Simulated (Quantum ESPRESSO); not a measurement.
# How the atoms sit in CaSnSiO₅

CaSnSiO₅ in the monoclinic space group C2/c; a = 6.675 Å, b = 8.903 Å, c = 7.157 Å and β = 113.4°. Cell and atoms were relaxed with PBEsol in Quantum ESPRESSO.

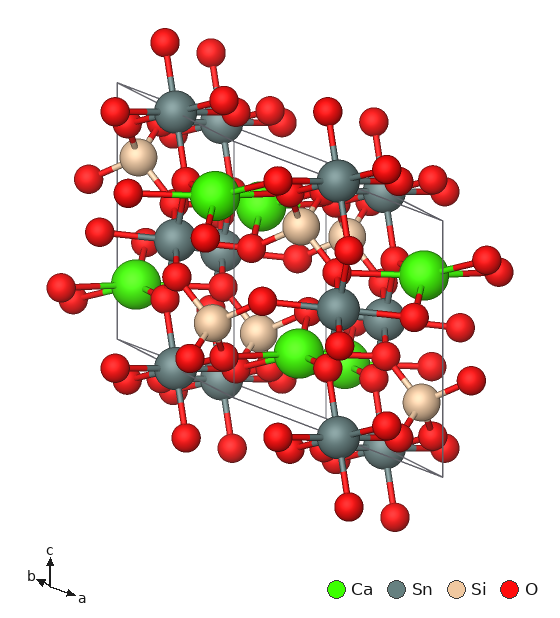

The frame is the conventional cell. Atoms beyond the cell are drawn where they complete the neighbours of those inside.

**How many O atoms surround each Ca, and how far away?** Five O, one at 2.21 Å and four at 2.40–2.42 Å.

**By how many O atoms is Sn surrounded, and in which shape?** Six O, at the corners of a distorted octahedron, two at 1.96 Å and four at 2.10–2.11 Å.

**By how many O atoms is Si surrounded, and in which shape?** Four O, at the corners of a tetrahedron, 1.65 Å away.

Measured cost: 8.1 min on 4 MPI ranks of AMD EPYC 9R45 (Zen 5), shared host (Quantum ESPRESSO's pw.x, cell relaxation, PBEsol, CaSiSnO5, 16 atoms, k-mesh 4×4×4, cutoff 612.3 eV).

[This study's Quantum ESPRESSO runs used version 7.5.]
